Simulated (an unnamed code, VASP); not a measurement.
**W (Tungsten): VASP beside the unnamed code**

Wanted: the spread between two codes on one cell, functional and k mesh. The cell is a member of a volume series, scaled by 0.98 from a relaxed one, so a pressure remains.

Calculated with the unnamed code; plane waves, with VASP 6.6.1 beside it; single point at LDA and band structure at LDA, spin-orbit coupling.

### Step 1. The starting structure

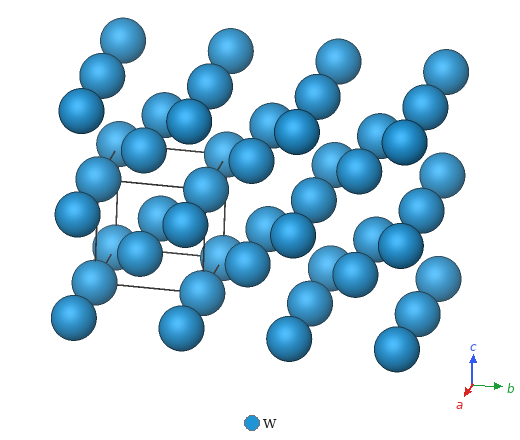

Start, viewed slightly off an axis; tungsten blue. 2×3×2 cells are drawn. This picture shows the conventional cell, with its axes. Some periodic images of atoms are drawn too.

### Step 2. The unnamed code: single point, LDA

The unnamed code runs on its default PAW (the set named soft_2) files.

A single point gives forces, pressure and levels at one fixed geometry, so differences don't come from the geometry; what else differs is listed under the comparison.

File input.yaml:

```yaml
crystal:
  lattice:
    - [-1.5546325319, 1.5546325319, 1.5546325319]
    - [1.5546325319, -1.5546325319, 1.5546325319]
    - [1.5546325319, 1.5546325319, -1.5546325319]
  atoms:
    - { symbol: W, position: [0.0, 0.0, 0.0] }
hamiltonian:
  xc: lda
  pseudopotentials: { kind: paw }
kpoints:
  mp_grid: { grid: [10, 10, 10] }
scf:
  occupations: { method: methfessel_paxton, width: 0.2 }
  n_extra_bands: 4
output:
  forces: true
  stress: true
  eigenvalues: true
```

Started as:

```console
> dft run input.yaml --threads 2 --pin off --max-ram 4608MiB --backend cpu --events-out ev --progress --plain --runs-dir out
```

Numbers of over 12 decimals in the logs are rounded to 6 here.

The log of the run:

```text
scf.n_extra_bands = 4 over 7 filled bands (N_el = 14.0): the run solves 11 bands
Engine: dft, aarch64-unknown-linux-gnu
Pseudopotentials: kind: paw
Pseudopotential: W, paw, valence charge 14, recommended cutoff 420 eV (normal), W.paw
Functional definition: SPW92
  exchange = slater_x
  correlation = pw_c
Crystal: 1 atoms, lattice volume = 15.029 Å³
Basis set: ecut = 420 eV, 321 PW (Γ)
Bands: 11, of which v1, the nominal top of the filled ones, is band 7 counted from 1 (6 counted from 0)
Symmetry: 48 space group operations
Space group: Im-3m (ITA 229), of the structure as read, at distance tolerance 2.5e-5 Å
k-points: 47 of 1000
Non-local potential: W, projectors of the file, l = 0: 3, l = 1: 2, l = 2: 2, l = 3: 1
PAW form: soft (Blöchl's): semilocal exchange-correlation on the pseudo side does not see the compensation charge
PAW frozen core: W, regenerated for the run's functional, and the local potential with it (the file was generated under x = pbe(κ = 0.804, μ = 0.219515), c = pbe(β = 0.066725))
PAW one-centre angular grid: W, 590 points (default); XC on 64 Gauss nodes
Initial density: superposition of atomic densities (neutral atoms: chi_scale 0, normalization atom), corrected by the library's trained network
Initial wavefunctions: pseudopotential atomic-orbital guess
Functional: x = slater, c = lda
SCF iter   1: F=—  HF=-10129.825744 eV  |F-HF|=—  |Δ(HF+E_count)|=         —  Δρ=5.12e-3  dr2=1.37e-3  ethr=1.77e-3  ⟨swp⟩=5.0  Hψ=2745  notcnv=0
preconditioner: auto → none  [insulator: Δε(μ)=0.152 eV  Ē_g=9.523 eV  σ=0.200 eV  W_gap=0.59  n_scr=0 (ndim 8)  ℏωp=23.5 eV  f_vac=0.000  D(μ)=0.47/eV (n_scr^D=0)  ε∞_Penn≈7.1]
SCF iter   2: F=—  HF=-10129.825125 eV  |F-HF|=—  |Δ(HF+E_count)|=   6.19e-4  S|Δr|=    0.00e0  Δρ=2.44e-3  dr2=2.54e-4  ethr=9.82e-6  ⟨swp⟩=1.7  Hψ=949  notcnv=0
SCF iter   3: F=—  HF=-10129.825127 eV  |F-HF|=—  |Δ(HF+E_count)|=   1.73e-6  S|Δr|=    0.00e0  Δρ=2.40e-4  dr2=2.46e-6  ethr=1.82e-6  ⟨swp⟩=1.9  Hψ=734  notcnv=0
SCF iter   4: F=—  HF=-10129.825127 eV  |F-HF|=—  |Δ(HF+E_count)|=   1.07e-7  S|Δr|=    0.00e0  Δρ=4.16e-5  dr2=2.43e-7  ethr=1.76e-8  ⟨swp⟩=2.0  Hψ=772  notcnv=0
SCF iter   5: F=-10129.825126 eV  HF=-10129.825126 eV  |F-HF|=3.71e-9  |Δ(HF+E_count)|=   1.17e-7  S|Δr|=    0.00e0  Δρ=6.67e-6  dr2=4.58e-9  ethr=7.14e-10  ⟨swp⟩=5.7  Hψ=2495  notcnv=0
SCF 1 converged in 5 iterations: F = -10129.825126 eV  dr2 = 4.58e-9
  greatest PAW one-centre occupation: 1.000 electrons in one spin orbital (limit 2), on the W atom at site 0 (counted from 0), in its partial waves of l = 0
SCF converged after 5 iterations
Stability not checked: this state was not tested for a lower state beside it, because cold or Methfessel-Paxton smearing, or corrected tetrahedra, fill the levels in a way that the test cannot read (fill_not_monotonic; see scf.lower_state_search)
Free energy (F): -10129.825126 eV
Harris-Foulkes:  -10129.825126 eV  (|F-HF|=3.71e-9)
Internal energy: -10129.826407 eV  (E = F + TS)
E sigma→0 (E₀):  -10129.825446 eV
Entropy (-TS):   0.001280 eV (1.280 meV/atom)
Fermi energy:    23.748138 eV
--- Per-component energies (eV) ---
  E_band       = -67.577617
  E_kinetic    = 453.381320
  E_local      = -567.743136  (includes V_loc(G=0)·N_el)
  E_nonlocal   = 6.356120
  E_hartree    = 205.573970
  E_xc         = -266.149605
  E_vxc        = -240.347497  (∫ρ·V_xc dr)
  E_paw        = -8309.832443  (= ΣΔE_a)
  E_vpaw       = -130.374127  (= ΣTr[D̂ρ^β])
  E_aug_tail   = -0.000064  (compensation charges beyond the density's cutoff)
  E_ewald      = -1651.695722
  E_core_change = 0.283153  (= ΣΔE_core)
  E_smearing   = 0.001280  (= −TS)
  E_closure    = -0.000000  (closes the sum)
  Σ components = -10129.825126   (vs F -10129.825126, Δ=0.00e0)
--- Forces (eV/Å), atoms counted from 1 ---
  atom   1  W      0.00000000    -0.00000000    -0.00000000
  max |Σ_I F_I| component: 2.63e-30 eV/Å
--- Stress (GPa, compression-positive) ---
        9.656911      -0.000000       0.000000
       -0.000000       9.656911      -0.000000
       -0.000000      -0.000000       9.656911
  P = ⅓ Tr σ = 9.6569 GPa (96.569 kbar)
--- Band table (eV; the first three rows and the last of 47) ---
  k-point 0: bands = [... 3 lower, -13.9087, 13.7765, 22.2737, 22.2737, 22.2737, 25.9481, 25.9481, 38.3862]
  k-point 1: bands = [... 3 lower, -13.9097, 14.2856, 21.9711, 22.1912, 22.7759, 25.5149, 25.9567, 38.7996]
  k-point 2: bands = [... 3 lower, -13.9124, 15.5848, 21.2639, 21.8166, 24.2261, 25.1777, 26.0493, 39.2309]
  k-point 46: bands = [... 3 lower, -14.9785, 17.3679, 17.3679, 29.1600, 29.1600, 29.1600, 32.4200, 32.4200]
```

Elapsed: 0.73 s, on 2 threads of Arm Neoverse N1, shared host; peak memory 0.25 GiB.

In the SCF lines HF is the Harris–Foulkes energy and dr2 the Hartree energy of the density residual, in eV; the loop may stop once dr2 is under the threshold and the program's other checks hold. Hψ counts applications of the Hamiltonian.

The run ends at a pressure of 9.66 GPa.

### Step 3. VASP: single point, LDA

The same cell, functional (in two slightly different forms), mesh and smearing now go to VASP, with its own data sets and cutoff.

Lines of VASP's logs that name or quote its potential files are left out.

File INCAR:

```
SYSTEM = W
PREC = Accurate
ENCUT = 400
EDIFF = 1E-06
NELM = 100
ISMEAR = 1
SIGMA = 0.2
LREAL = .FALSE.
ALGO = Normal
GGA = CA
NBANDS = 9
LORBIT = 11
LWAVE = .FALSE.
LCHARG = .FALSE.
KPAR = 2
ISIF = 2
```

File POSCAR:

```
W
1.0
   -1.5546325319      1.5546325319      1.5546325319
    1.5546325319     -1.5546325319      1.5546325319
    1.5546325319      1.5546325319     -1.5546325319
W
1
Direct
    0.0000000000      0.0000000000      0.0000000000
```

File KPOINTS:

```
Automatic mesh
0
Gamma
10 10 10
0 0 0
```

The projector-augmented-wave data sets are W (LDA family, release 64).

Started as:

```console
> mpirun -np 2 vasp_std
```

The log of the run:

```text
[banner, memory and clock lines left out]
running    2 mpi-ranks, on    1 nodes
 distrk:  each k-point on    1 cores,    2 groups
 distr:  one band on    1 cores,    1 groups

 POSCAR found type information on POSCAR W
 POSCAR found :  1 types and       1 ions
 LDA part: xc-table for (Slater(with rela. corr.)+CA(PZ))
 , standard interpolation
 POSCAR, INCAR and KPOINTS ok, starting setup
 FFT: planning ... GRIDC
 FFT: planning ... GRID_SOFT
 FFT: planning ... GRID
 WAVECAR not read
 entering main loop
       N       E                     dE             d eps       ncg     rms          rms(c)
DAV:   1     0.128625689137E+01    0.12863E+01   -0.24451E+03   870   0.446E+02
DAV:   2    -0.146120240991E+02   -0.15898E+02   -0.15168E+02  1032   0.110E+02
DAV:   3    -0.148804538848E+02   -0.26843E+00   -0.26580E+00  1005   0.114E+01
DAV:   4    -0.148808228521E+02   -0.36897E-03   -0.36896E-03   983   0.459E-01
DAV:   5    -0.148808233301E+02   -0.47795E-06   -0.47765E-06   977   0.150E-02    0.221E+01
DAV:   6    -0.143899130996E+02    0.49091E+00   -0.33298E-01   915   0.370E+00    0.108E+01
DAV:   7    -0.141924275724E+02    0.19749E+00   -0.38856E-01   923   0.384E+00    0.268E-01
DAV:   8    -0.141898202892E+02    0.26073E-02   -0.26223E-03   905   0.406E-01    0.101E-01
DAV:   9    -0.141894465673E+02    0.37372E-03   -0.19684E-04   971   0.618E-02    0.274E-02
DAV:  10    -0.141894482354E+02   -0.16680E-05   -0.13435E-05   958   0.257E-02    0.190E-02
DAV:  11    -0.141894484367E+02   -0.20131E-06   -0.39508E-07   483   0.628E-03
   1 F= -.14189448E+02 E0= -.14189796E+02  d E =0.104246E-02
```

From OUTCAR (step 3):

```text
ion  position               nearest neighbor table
   1  0.000  0.000  0.000-

  LATTYP: Found a body centered cubic cell.
 ALAT       =     3.1092650638

 Subroutine GETGRP returns: Found 48 space group operations
 (whereof 48 operations were pure point group operations)

The static configuration has the point symmetry O_h .

 Found     47 irreducible k-points:

   k-points           NKPTS =     47   k-points in BZ     NKDIM =     47   number of bands    NBANDS=      9

   dimension x,y,z NGX =    18 NGY =   18 NGZ =   18
   dimension x,y,z NGXF=    36 NGYF=   36 NGZF=   36

   ENCUT  =  400.0 eV  29.40 Ry    5.42 a.u.   4.39  4.39  4.39*2*pi/ulx,y,z

   NELECT =       6.0000    total number of electrons

 k-points in reciprocal lattice and weights: Automatic mesh
   0.00000000  0.00000000  0.00000000       0.001
   0.10000000  0.00000000  0.00000000       0.012
   0.20000000  0.00000000  0.00000000       0.012
   0.30000000  0.00000000  0.00000000       0.012
   0.40000000  0.00000000  0.00000000       0.012
   0.50000000  0.00000000  0.00000000       0.006
   0.10000000  0.10000000  0.00000000       0.024
   0.20000000  0.10000000  0.00000000       0.048
   0.30000000  0.10000000 -0.00000000       0.048
[...]
0.50000000  0.50000000  0.40000000       0.012
   0.50000000  0.50000000  0.50000000       0.001

 average (electrostatic) potential at core
       1 -37.4767

 E-fermi :   8.5297

 k-point     1 :       0.0000    0.0000    0.0000
  band No.  band energies     occupation
      1      -1.4038      2.00000
      2       7.0377      2.00000
      3       7.0377      2.00000
      4       7.0377      2.00000
      5      10.7152     -0.00000
      6      10.7152     -0.00000
      7      23.8714      0.00000
      8      23.8714      0.00000
      9      23.8714      0.00000

 k-point     2 :       0.1000    0.0000    0.0000
  band No.  band energies     occupation
      1      -0.9089      2.00000
      2       6.7362      2.00000
      3       6.9569      2.00000
      4       7.5414      2.00000
      5      10.2887     -0.00000
      6      10.7259     -0.00000
      7      24.2810      0.00000
      8      24.7339      0.00000
      9      25.0682      0.00000

 k-point     3 :       0.2000    0.0000    0.0000
  band No.  band energies     occupation
      1       0.3677      2.00000
      2       6.0303      2.00000
      3       6.5866      2.00000
      4       8.9973     -0.00464
      5       9.9507     -0.00000
      6      10.8219     -0.00000
      7      24.6394      0.00000
      8      26.6770      0.00000
    ...

  Total        0.7004843      0.7004843      0.7004843     -0.0000000     -0.0000000      0.0000000
  in kB       74.6733700     74.6733700     74.6733700     -0.0000000     -0.0000000      0.0000000
  external PRESSURE =      74.6733700 kB  Pullay stress =       0.0000000 kB

  energy-cutoff  :      400.00
  volume of cell :       15.03
      direct lattice vectors                 reciprocal lattice vectors
    -1.554632532  1.554632532  1.554632532     0.000000000  0.321619411  0.321619411
     1.554632532 -1.554632532  1.554632532     0.321619411  0.000000000  0.321619411
     1.554632532  1.554632532 -1.554632532     0.321619411  0.321619411  0.000000000

 POSITION                                       TOTAL-FORCE (eV/Angst)
 -----------------------------------------------------------------------------------
      0.00000      0.00000      0.00000        -0.000000      0.000000      0.000000
 -----------------------------------------------------------------------------------
    total drift:                                0.000000      0.000000      0.000000

  FREE ENERGIE OF THE ION-ELECTRON SYSTEM (eV)
  ---------------------------------------------------
  free  energy   TOTEN  =       -14.1894484367 eV

  energy  without entropy=      -14.1904908931  energy(sigma->0) =      -14.18979592

 total charge
# of ion       s       p       d       tot
------------------------------------------
    1        0.705   0.772   4.277   5.754

[... 3 further parts left out ...]
```

The run ends at a pressure of 7.47 GPa.

### Step 4. Comparison

Known differences besides the PAW data sets themselves: the two LDA forms differ slightly; the data sets hold 14 valence electrons in the unnamed code (default PAW (the set named soft_2) files) and 6 in VASP; the cutoff is 420 eV in the unnamed code and 400 eV in VASP; the unnamed code makes its cores anew for this functional, VASP keeps those of its LDA data sets. Total energies have different zeros and are not compared.

The two programs side by side:

| quantity | unnamed code | VASP | difference |
| --- | --- | --- | --- |
| pressure (GPa) | 9.66 | 7.47 | +2.19 |

### Step 5. Further runs

The difference is large enough to ask for its cause, so further runs change the set-up of one program at a time, as the table lists.

| run | difference in pressure (GPa) |
| --- | --- |
| as above | 2.2 |
| cores kept as stored, as VASP does, whose cores stay as stored | 2.2 |
| unnamed code's larger PAW set (cutoff 880 eV) | 2.3 |
| norm-conserving potentials (cutoff 952 eV) | 1.2 |

Wall times of the further runs, in the table's order: the unnamed code 0.66 s, the unnamed code 2.1 s and the unnamed code 1.2 s, on 2 threads of Arm Neoverse N1, shared host.

### Step 6. VASP: band structure, LDA, spin-orbit coupling

The same path points are solved in both programs, so levels can be compared one by one. The cell compared in this pair holds 15.34 Å³, against 15.03 Å³ for the pair before.

INCAR, as its differences from that of step 3:

```diff
@@ -10,3 +10,9 @@
 GGA = CA
-NBANDS = 9
+LNONCOLLINEAR = .TRUE.
+MAGMOM = 0 0 0
+NBANDS = 18
+GGA_COMPAT = .FALSE.
+LASPH = .TRUE.
+LSORBIT = .TRUE.
+LMAXMIX = 4
 LORBIT = 11
@@ -15,2 +21 @@
 KPAR = 2
-ISIF = 2
```

File POSCAR:

```
W
1.0
   -1.5651371244      1.5651371244      1.5651371244
    1.5651371244     -1.5651371244      1.5651371244
    1.5651371244      1.5651371244     -1.5651371244
W
1
Direct
    0.0000000000      0.0000000000      0.0000000000
```

File KPOINTS:

```
Automatic mesh
0
Gamma
8 8 8
0 0 0
```

File KPOINTS_OPT:

```
Line mode
16
Line-mode
Reciprocal
  0.00000000   0.00000000   0.00000000 GAMMA
  0.50000000  -0.50000000   0.50000000 H

  0.50000000  -0.50000000   0.50000000 H
  0.00000000   0.00000000   0.50000000 N

  0.00000000   0.00000000   0.50000000 N
  0.00000000   0.00000000   0.00000000 GAMMA

  0.00000000   0.00000000   0.00000000 GAMMA
  0.25000000   0.25000000   0.25000000 P

  0.25000000   0.25000000   0.25000000 P
  0.50000000  -0.50000000   0.50000000 H

  0.25000000   0.25000000   0.25000000 P
  0.00000000   0.00000000   0.50000000 N
```

Started as:

```console
> mpirun -np 2 vasp_ncl
```

The log of the run:

```text
[... set-up lines as in an earlier step ...]
 entering main loop
       N       E                     dE             d eps       ncg     rms          rms(c)
DAV:   1     0.856177101741E+01    0.85618E+01   -0.21397E+03  1044   0.464E+02
DAV:   2    -0.144470671664E+02   -0.23009E+02   -0.21084E+02  1252   0.138E+02
DAV:   3    -0.151147705031E+02   -0.66770E+00   -0.65610E+00  1250   0.194E+01
DAV:   4    -0.151170421515E+02   -0.22716E-02   -0.22695E-02  1160   0.117E+00
[...]
DAV:  11    -0.144362034957E+02   -0.13205E-05   -0.10085E-06  1096   0.821E-03    0.112E-02
DAV:  12    -0.144362045678E+02   -0.10721E-05   -0.24713E-07   730   0.621E-03    0.367E-03
DAV:  13    -0.144362045483E+02    0.19487E-07   -0.22112E-08   550   0.144E-03
   1 F= -.14436205E+02 E0= -.14436763E+02  d E =0.167500E-02  mag=     0.0000     0.0000     0.0000
 Start KPOINTS_OPT (optional k-point list driver)
k-point batch [1-29\96]
       N       E                     dE             ncg
DAV:   1     0.156386241388E+04   -0.43144E+04     1044
DAV:   2     0.893537878378E+03   -0.67032E+03     1250
DAV:   3     0.873752511681E+03   -0.19785E+02     1194
DAV:   4     0.873672370606E+03   -0.80141E-01     1182
DAV:   5     0.873671947195E+03   -0.42341E-03     1206
DAV:   6     0.873671942762E+03   -0.44335E-05     1162
DAV:   7     0.873671942712E+03   -0.49917E-07      876
[...]
k-point batch [88-96\96]
       N       E                     dE             ncg
DAV:   1     0.590893032597E+04   -0.15616E+04      324
DAV:   2     0.571350734529E+04   -0.19542E+03      378
DAV:   3     0.570802311931E+04   -0.54842E+01      350
DAV:   4     0.570800513440E+04   -0.17985E-01      332
DAV:   5     0.570800505867E+04   -0.75730E-04      332
DAV:   6     0.570800505820E+04   -0.46890E-06      332
```

(Continued in part 2 of 2.)

[Lines on the potential files, build, host, timing and source positions are cut from VASP's logs without a mark.]

[Logs are printed without paths, hosts, clocks, repeated set-up lines and the standing remarks that a program may print on its own settings, such as how far it seeks lower states.]

[Hosts, paths, dates, database ids (printed as entryN), source tags and the programs' standing remarks are cut or masked in the printed files.]
